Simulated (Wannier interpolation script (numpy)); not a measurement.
# Spin Hall conductivity of Ir

Ir, hexagonal, space group P6₃/mmc (No. 194), with a = 2.751 Å and c = 4.462 Å. PBEsol with spin–orbit coupling in the unnamed code, Wannier interpolation from 6 × 6 × 3 to 78 × 78 × 39 k-points, with Fermi occupations at 300 K. In σ^z_xy the upper letter is the direction of the spin, the lower ones those of current and field. The unit, (ħ/e) S/cm, gives half the numbers of ħ/2e. Here x lies along a and z along c.

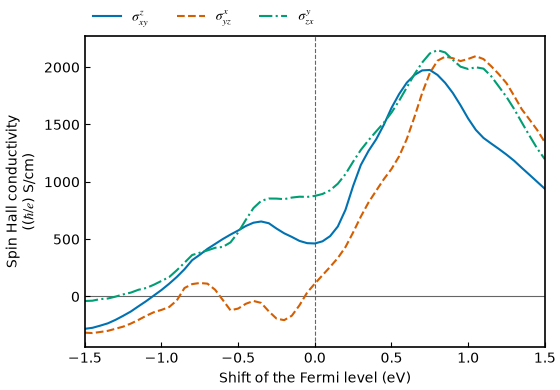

The component σ^z_xy of the neutral crystal, at zero shift, is 462 (ħ/e) S/cm. Within 0.1 eV to either side it lies between 462 and 527 (ħ/e) S/cm. σ^z_xy changes sign at about −1.05 eV. σ^z_xy lies farthest from zero at +0.75 eV, with 1980 (ħ/e) S/cm. Other potentials or Wannier functions can move such values by a tenth or more. The other components shown are σ^x_yz = 112 and σ^y_zx = 877 (ħ/e) S/cm at the Fermi level, so the response depends on how spin and current lie to the crystal axes. Across the transition series the intrinsic value tends to be negative up to about half filling of the d shell and positive beyond. Ir, with 9 valence electrons, follows that rule. Shifting the Fermi level leaves the bands as they are, which real doping does only roughly. This is the intrinsic part alone; skew scattering and side jump are left out. Ir normally takes another structure (Fm3̄m).

The underlying crystal structure is not the ambient form of Ir, or its cell was measured under non-ambient conditions.

Values given without a source come from calculations.

Cost of the run (Wannier interpolation script, sums over meshes up to 78×78×39, PBEsol, spin-orbit, Ir, 2 atoms, k-mesh 6×6×3, cutoff 420 eV): 71 s of wall time on 2 threads of Arm Neoverse V2, shared host. The earlier runs whose files it reads are not counted.
